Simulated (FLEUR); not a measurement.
# Collinear magnetic orders of MnH2O2 (Pyrochroite) with FLEUR

Aim: find out whether MnH2O2 (Pyrochroite) carries moments, and which collinear order costs least.

Calculated with FLEUR MaX-R8.1; PBE with U = 4 eV on Mn d; all-electron FLAPW, Dirac cores, scalar-relativistic bands.

## 1. Set-up

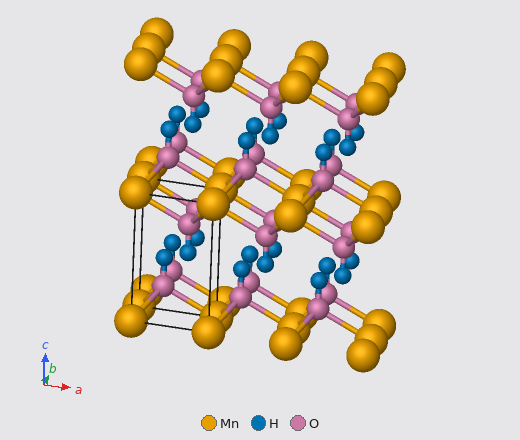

The cell as given, slightly off an axis (manganese orange, hydrogen blue, oxygen pink). 3×2×2 cells are drawn. Bonds to atoms that aren't drawn are left out. Some periodic images of atoms are drawn too.

Structure file:

```xyz
5
Lattice="3.2500 0.0000 0.0000 -1.6250 2.8146 0.0000 0.0000 0.0000 4.4800" Properties=species:S:1:pos:R:3 pbc="T T T"
Mn    0.0000    0.0000    0.0000
H     0.0000    1.8764    1.9981
H     1.6250    0.9382    2.4819
O     0.0000    1.8764    1.0125
O     1.6250    0.9382    3.4675
```

## 2. Run 1 (ferro +)

The parallel start is the test of whether parallel moments hold. A Hubbard U acts on the open shell, since semilocal functionals spread its electrons too much.

inpgen writes inp.xml from crystal.txt; cutoffs, mixing, functional, smearing and local orbitals are then set in the file. The k list default-1 (kpts.xml, not shown) is a Γ-centred 8×8×8 mesh; where the ranks do not divide the number of points, some are split in two of half the weight.

File inp.xml:

```
<?xml version="1.0" encoding="UTF-8" standalone="no"?>
<fleurInput fleurInputVersion="0.39">
   <comment>
      MnH2O2
   </comment>
   <calculationSetup>
      <cutoffs Kmax="4.4" Gmax="13.2" GmaxXC="13.2" numbands="0"/>
      <scfLoop itmax="120" minDistance="0.0001" maxIterBroyd="15" imix="Anderson" alpha="0.05" precondParam="0.0" spinf="2.0" sdNocoIR="T"/>
      <coreElectrons ctail="T" frcor="F" kcrel="0" coretail_lmax="0"/>
      <xcFunctional name="pbe" relativisticCorrections="F"/>
      <magnetism jspins="2"/>
      <soc l_soc="F" theta="0.0" phi="0.0" spav="F"/>
      <expertModes spex="0" secvar="F"/>
      <geometryOptimization l_f="F" forcealpha="1.0" forcemix="BFGS" epsdisp="0.00001" epsforce="0.00001"/>
      <ldaU l_linMix="F" mixParam="0.05" spinf="1.0"/>
   </calculationSetup>
   <cell>
      <bzIntegration valenceElectrons="29.0" mode="hist" fermiSmearingEnergy="0.00183747">
         <kPointListSelection listName="default-1"/>
         <xi:include xmlns:xi="http://www.w3.org/2001/XInclude" href="kpts.xml"> </xi:include>
      </bzIntegration>
      <xi:include xmlns:xi="http://www.w3.org/2001/XInclude" href="sym.xml"> </xi:include>
      <bulkLattice scale="1.0">
         <bravaisMatrix>
            <row-1>    6.1416099049499993     0.0000000000000000     0.0000000000000000</row-1>
            <row-2>   -3.0708049524749996     5.3187901978219170     0.0000000000000000</row-2>
            <row-3>    0.0000000000000000     0.0000000000000000     8.4659730382080003</row-3>
         </bravaisMatrix>
      </bulkLattice>
   </cell>
   <atomSpecies>
      <species name="Manganese 4.501" element="Mn" atomicNumber="25">
         <mtSphere radius="2.8" gridPoints="925" logIncrement="0.013"/>
         <atomicCutoffs lmax="10" lnonsphr="8"/>
         <electronConfig flipSpins="F">
            <coreConfig>(1s1/2) (2s1/2) (2p1/2) (2p3/2)</coreConfig>
            <valenceConfig>(3s1/2) (3p1/2) (3p3/2) (4s1/2) (3d3/2) (3d5/2)</valenceConfig>
            <stateOccupation state="(3d3/2)" spinUp="1.7505" spinDown="0.2495"/>
            <stateOccupation state="(3d5/2)" spinUp="3.0" spinDown="0.0"/>
         </electronConfig>
         <energyParameters s="4" p="4" d="3" f="4"/>
         <ldaU l="2" U="4.0" J="0.0" l_amf="F"/>
         <lo type="SCLO" l="0" n="3" eDeriv="0"/>
         <lo type="SCLO" l="1" n="3" eDeriv="0"/>
      </species>
      <species name="Hydrogen (H)" element="H" atomicNumber="1">
         <mtSphere radius="0.79" gridPoints="263" logIncrement="0.03"/>
         <atomicCutoffs lmax="6" lnonsphr="4"/>
         <electronConfig flipSpins="F">
            <coreConfig></coreConfig>
            <valenceConfig>(1s1/2)</valenceConfig>
            <stateOccupation state="(1s1/2)" spinUp="0.500000" spinDown="0.500000"/>
         </electronConfig>
         <energyParameters s="1" p="2" d="3" f="4"/>
      </species>
      <species name="Oxygen (O)" element="O" atomicNumber="8">
         <mtSphere radius="1.03" gridPoints="341" logIncrement="0.03"/>
         <atomicCutoffs lmax="6" lnonsphr="4"/>
         <electronConfig flipSpins="F">
            <coreConfig>(1s1/2)</coreConfig>
            <valenceConfig>(2s1/2) (2p1/2) (2p3/2)</valenceConfig>
            <stateOccupation state="(2p1/2)" spinUp="0.666667" spinDown="0.666667"/>
            <stateOccupation state="(2p3/2)" spinUp="1.333333" spinDown="1.333333"/>
         </electronConfig>
         <energyParameters s="2" p="2" d="3" f="4"/>
      </species>
   </atomSpecies>
   <atomGroups>
      <atomGroup species="Manganese 4.501">
         <relPos label="                   1">.0000000000 .0000000000 .0000000000</relPos>
         <force calculate="T" relaxXYZ="TTT"/>
      </atomGroup>
      <atomGroup species="Hydrogen (H)">
         <relPos label="                   2">1.000/3.000 -1.000/3.000 .4460000000</relPos>
         <relPos label="                   3">-1.000/3.000 1.000/3.000 -.4460000000</relPos>
         <force calculate="T" relaxXYZ="TTT"/>
      </atomGroup>
      <atomGroup species="Oxygen (O)">
         <relPos label="                   4">1.000/3.000 -1.000/3.000 .2260000000</relPos>
         <relPos label="                   5">-1.000/3.000 1.000/3.000 -.2260000000</relPos>
         <force calculate="T" relaxXYZ="TTT"/>
      </atomGroup>
   </atomGroups>
   <output dos="F" band="F" slice="F">
      <bandDOS minEnergy="-.5*Htr" maxEnergy="0.5*Htr" sigma="0.015" storeEVData="T"/>
      <plotting iplot="0" polar="F">
         <plot TwoD="T" vec1="  1.0  0.0  0.0" vec2="  0.0  1.0  0.0" vec3="  0.0  0.0  1.0" zero="  0.0  0.0  0.0" file="plot"/>
      </plotting>
      <moessbauerParams electricFieldGradient="F" isomerShift="F" coreHyperfine="F" valenceHyperfine="F"/>
   </output>
</fleurInput>
```

File crystal.txt:

```
MnH2O2
&input film=F cartesian=F /
3.25000000000  0.00000000000  0.00000000000
-1.62500000000  2.81458256230  0.00000000000
0.00000000000  0.00000000000  4.48000000000
1.8897261246
1.0 1.0 1.0

5
25 0.00000000000  0.00000000000  0.00000000000 : 4.501
1 0.33333333333  0.66666666667  0.44600000000
1 0.66666666667  0.33333333333  0.55400000000
8 0.33333333333  0.66666666667  0.22600000000
8 0.66666666667  0.33333333333  0.77400000000

&kpt div1=8 div2=8 div3=8 gamma=T /
```

Command:

```sh
$ OMP_NUM_THREADS=1 inpgen -f crystal.txt > inpgen.log  # inp.xml is then edited as shown
$ OMP_NUM_THREADS=1 mpirun -n 4 fleur_MPI > fleur.log
```

Output:

```text
Welcome to FLEUR        (www.flapw.de)
      MaX-Release 8.1          (www.max-centre.eu)

 ========== k-point set info ==========
 Selected k-point list: default-1
 k-point list type: mesh
 0 x 0 x 0
 Number of k points: 68

 ------------Calculation Setup---------------------------
 Number of MPI-tasks      :            4
 Number of PE/node        :            4
 Number of OMP-threads    :            1
 k-points in parallel     :            4
 pe's per k-point         :            1
 No of k-point loops      :           17
 Eigenvalue solver        :       lapack
 Number of basis functions:          455
 Approximate size of matrices (H+S) per k-point:         0.003 GB
 --------------------------------------------------------
 no density matrix found ... skipping LDA+U
Nuclear radius smaller than smallest radial mesh point for atom type 2 -- skipping its core isomer shift
 Reset of history
 Iteration:     1   Distance:      25.31407628 me/bohr^3
Nuclear radius smaller than smallest radial mesh point for atom type 2 -- skipping its core isomer shift
 Iteration:     2   Distance:      23.59559925 me/bohr^3
Nuclear radius smaller than smallest radial mesh point for atom type 2 -- skipping its core isomer shift
 Iteration:     3   Distance:      21.83730135 me/bohr^3
Nuclear radius smaller than smallest radial mesh point for atom type 2 -- skipping its core isomer shift
 Iteration:     4   Distance:      13.55886274 me/bohr^3
Nuclear radius smaller than smallest radial mesh point for atom type 2 -- skipping its core isomer shift
 Iteration:     5   Distance:       7.50659848 me/bohr^3
Nuclear radius smaller than smallest radial mesh point for atom type 2 -- skipping its core isomer shift
 Iteration:     6   Distance:       2.12602964 me/bohr^3
Nuclear radius smaller than smallest radial mesh point for atom type 2 -- skipping its core isomer shift
 Iteration:     7   Distance:       0.74698444 me/bohr^3
Nuclear radius smaller than smallest radial mesh point for atom type 2 -- skipping its core isomer shift
 Iteration:     8   Distance:       0.71247880 me/bohr^3
Nuclear radius smaller than smallest radial mesh point for atom type 2 -- skipping its core isomer shift
 Iteration:     9   Distance:       0.06171328 me/bohr^3
Nuclear radius smaller than smallest radial mesh point for atom type 2 -- skipping its core isomer shift
 Iteration:    10   Distance:       0.04698613 me/bohr^3
Nuclear radius smaller than smallest radial mesh point for atom type 2 -- skipping its core isomer shift
 Iteration:    11   Distance:       0.01186265 me/bohr^3
Nuclear radius smaller than smallest radial mesh point for atom type 2 -- skipping its core isomer shift
 Iteration:    12   Distance:       0.00994560 me/bohr^3
Nuclear radius smaller than smallest radial mesh point for atom type 2 -- skipping its core isomer shift
 Iteration:    13   Distance:       0.00318631 me/bohr^3
Nuclear radius smaller than smallest radial mesh point for atom type 2 -- skipping its core isomer shift
 Iteration:    14   Distance:       0.00256678 me/bohr^3
Nuclear radius smaller than smallest radial mesh point for atom type 2 -- skipping its core isomer shift
 Iteration:    15   Distance:       0.00062057 me/bohr^3
Nuclear radius smaller than smallest radial mesh point for atom type 2 -- skipping its core isomer shift
 Iteration:    16   Distance:       0.00008457 me/bohr^3

 ********************************************************************
 Run finished successfully
 Stop message:
   all done
 ********************************************************************

--- out.xml (last complete iteration) ---
<iteration numberForCurrentRun="   16" overallNumber="   16">
         [... left out ...]
         <bandgap value="1.3913562143" units="eV"/>
         <sumValenceSingleParticleEnergies value="21.4305394760" units="Htr"/>
         <FermiEnergy value="1.4872583104" units="Htr"/>
         <valenceDensity>
            <mtCharges spin="1">
               <mtCharge atomType="1" total="9.8918382" s="1.2401363" p="3.3609544" d="5.0855277" f="0.1211789"/>
               <mtCharge atomType="2" total="0.1698886" s="0.1547128" p="0.0129451" d="0.0019078" f="0.0002862"/>
               <mtCharge atomType="3" total="1.4355305" s="0.4533287" p="0.9805828" d="0.0014146" f="0.0001751"/>
            </mtCharges>
            <mtCharges spin="2">
               <mtCharge atomType="1" total="5.1483974" s="1.2015160" p="3.3242174" d="0.4225421" f="0.1186778"/>
               <mtCharge atomType="2" total="0.1664507" s="0.1517036" p="0.0125738" d="0.0018610" f="0.0002774"/>
               <mtCharge atomType="3" total="1.3938134" s="0.4435668" p="0.9491493" d="0.0009228" f="0.0001475"/>
            </mtCharges>
            <spinDependentCharge spin="1" total="17.0000000" interstitial="3.8973237" mtSpheres="13.1026763"/>
            <spinDependentCharge spin="2" total="12.0000000" interstitial="3.7310743" mtSpheres="8.2689257"/>
            <totalCharge value="29.0000000000"/>
         </valenceDensity>
         [... left out ...]
         <allElectronCharges>
            <spinDependentCharge spin="1" total="24.0000000" interstitial="3.8974335" mtSpheres="20.1025665"/>
            <spinDependentCharge spin="2" total="19.0000000" interstitial="3.7311839" mtSpheres="15.2688161"/>
            <totalCharge value="42.9999999981"/>
         </allElectronCharges>
         <magneticMomentsInMTSpheres units="muBohr">
            <globalMagMoment atomType="1" vec="0.00000   0.00000   4.74344"/>
            <localMagMoment atomType="1" vec="0.00000   0.00000   4.74344"/>
            <globalMagMoment atomType="2" vec="0.00000   0.00000   0.00344"/>
            <localMagMoment atomType="2" vec="0.00000   0.00000   0.00344"/>
            <globalMagMoment atomType="3" vec="0.00000   0.00000   0.04172"/>
            <localMagMoment atomType="3" vec="0.00000   0.00000   0.04172"/>
         </magneticMomentsInMTSpheres>
         <moessbauerParams unitsHFF="kG" unitsIS="e/bohr^3" unitsEFG="Htr/bohr^2">
         </moessbauerParams>
         <totalEnergy value="    -1310.0808999273" units="Htr">
            <sumOfEigenvalues value="     -695.6188784395">
               <coreElectrons value="-717.0494179155"/>
               <valenceElectrons value="21.4305394760"/>
            </sumOfEigenvalues>
            <densityCoulombPotentialIntegral value="-1928.0712770426"/>
            <densityEffectivePotentialIntegral value="-2018.9845776377"/>
            <chargeDenXCDenIntegral value="-70.2152984114"/>
            <FockExchangeEnergyValence value="0.0000000000"/>
            <FockExchangeEnergyCore value="0.0000000000"/>
            <atomTypeDependentContributions atomType="1">
               <electronNucleiInteractionDifferentMTs value="1386.9973538286"/>
               <MadelungTerm value="-18.9010110237"/>
            </atomTypeDependentContributions>
            <atomTypeDependentContributions atomType="2">
               <electronNucleiInteractionDifferentMTs value="0.7088497266"/>
               <MadelungTerm value="-1.9239020010"/>
            </atomTypeDependentContributions>
            <atomTypeDependentContributions atomType="3">
               <electronNucleiInteractionDifferentMTs value="160.5967942897"/>
               <MadelungTerm value="-30.4529190531"/>
            </atomTypeDependentContributions>
            <dftUCorrection value="-0.3851677297"/>
            <tkbTimesEntropy value="0.0000000000"/>
            <freeEnergy value="-1310.0808999273"/>
            <extrapolationTo0K value="-1310.0808999273"/>
         </totalEnergy>
         <ldaUDensityMatrix>
            <densityMatrixFor spin="1" atomType="1" uIndex="1" l="2" U="4.00000000" J="0.00000000">
               (+1.02295,+0.00000) (+0.00000,+0.00000) (+0.00000,+0.00000) (+0.00000,+0.04101) (+0.00000,+0.00000)
               (+0.00000,+0.00000) (+1.03117,+0.00000) (+0.00000,+0.00000) (+0.00000,+0.00000) (+0.00000,-0.04101)
               (+0.00000,+0.00000) (+0.00000,+0.00000) (+0.97728,+0.00000) (+0.00000,+0.00000) (+0.00000,+0.00000)
               (+0.00000,-0.04101) (+0.00000,+0.00000) (+0.00000,+0.00000) (+1.03117,+0.00000) (+0.00000,+0.00000)
               (+0.00000,+0.00000) (+0.00000,+0.04101) (+0.00000,+0.00000) (+0.00000,+0.00000) (+1.02295,+0.00000)
            </densityMatrixFor>
            <densityMatrixFor spin="2" atomType="1" uIndex="1" l="2" U="4.00000000" J="0.00000000">
               (+0.09075,+0.00000) (+0.00000,+0.00000) (+0.00000,+0.00000) (+0.00000,+0.06698) (+0.00000,+0.00000)
               (+0.00000,+0.00000) (+0.11033,+0.00000) (+0.00000,+0.00000) (+0.00000,+0.00000) (+0.00000,-0.06698)
               (+0.00000,+0.00000) (+0.00000,+0.00000) (+0.02038,+0.00000) (+0.00000,+0.00000) (+0.00000,+0.00000)
               (+0.00000,-0.06698) (+0.00000,+0.00000) (+0.00000,+0.00000) (+0.11033,+0.00000) (+0.00000,+0.00000)
               (+0.00000,+0.00000) (+0.00000,+0.06698) (+0.00000,+0.00000) (+0.00000,+0.00000) (+0.09075,+0.00000)
            </densityMatrixFor>
         </ldaUDensityMatrix>
         <ldaUDensityMatrixConvergence>
            <distance spin="1" distance="0.000001"/>
            <distance spin="2" distance="0.000001"/>
         </ldaUDensityMatrixConvergence>
         <densityConvergence units="me/bohr^3">
            <chargeDensity spin="1" distance="0.0000610603"/>
            <chargeDensity spin="2" distance="0.0000477931"/>
            <overallChargeDensity distance="0.0000698036"/>
            <spinDensity distance="0.0000845727"/>
         </densityConvergence>
      </iteration>
```

Elapsed: 33 s, on 4 MPI ranks of Intel Xeon Platinum 8488C (Sapphire Rapids), shared host; peak memory 0.33 GiB.

Spin moment in the muffin-tin sphere by atom:

```tsv
atom	spin moment in the muffin-tin sphere (μB)
Mn1	4.74
H2	0.00
H3	0.00
O4	0.04
O5	0.04
```

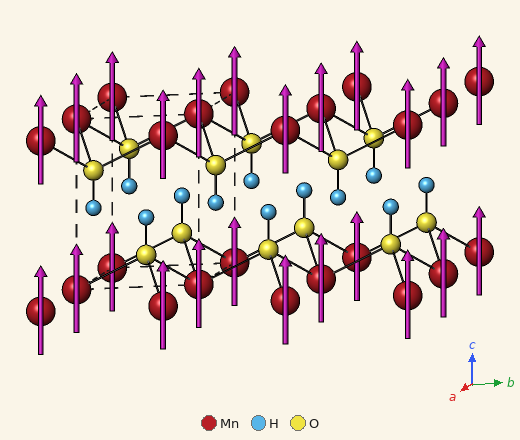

Spin moment in the muffin-tin sphere as arrows, the longest 4.74 μB. Up and down stand for the sign. Arrows give size and sign along the axis of quantisation, drawn up and down the page. Bonds to atoms that aren't drawn are left out. 2×3×1 cells are drawn. Some periodic images of atoms are drawn too.

Numbers from this step:

```
free energy                                                       : -35649.1174 eV
program's band gap on this mesh (in a metal only a level spacing) : 1.391 eV
magnetization                                                     : 5 μB
final state                                                       : ferromagnetic
```

After 16 cycles the largest moment stands at 4.74 μB.

(Continued in part 2 of 4.)

[Logs and program files are shortened in this print: banners, set-up blocks, solver, clock and traceback lines can be left out without a mark of their own.]

[Logs are printed without paths, hosts, clocks, repeated set-up lines and the standing remarks that a program may print on its own settings, such as how far it seeks lower states.]

[Hosts, paths, dates, database ids (printed as entryN), source tags and the programs' standing remarks are cut or masked in the printed files.]

[Where a cell is said to come from a database of computed structures, the database is the Materials Project.]
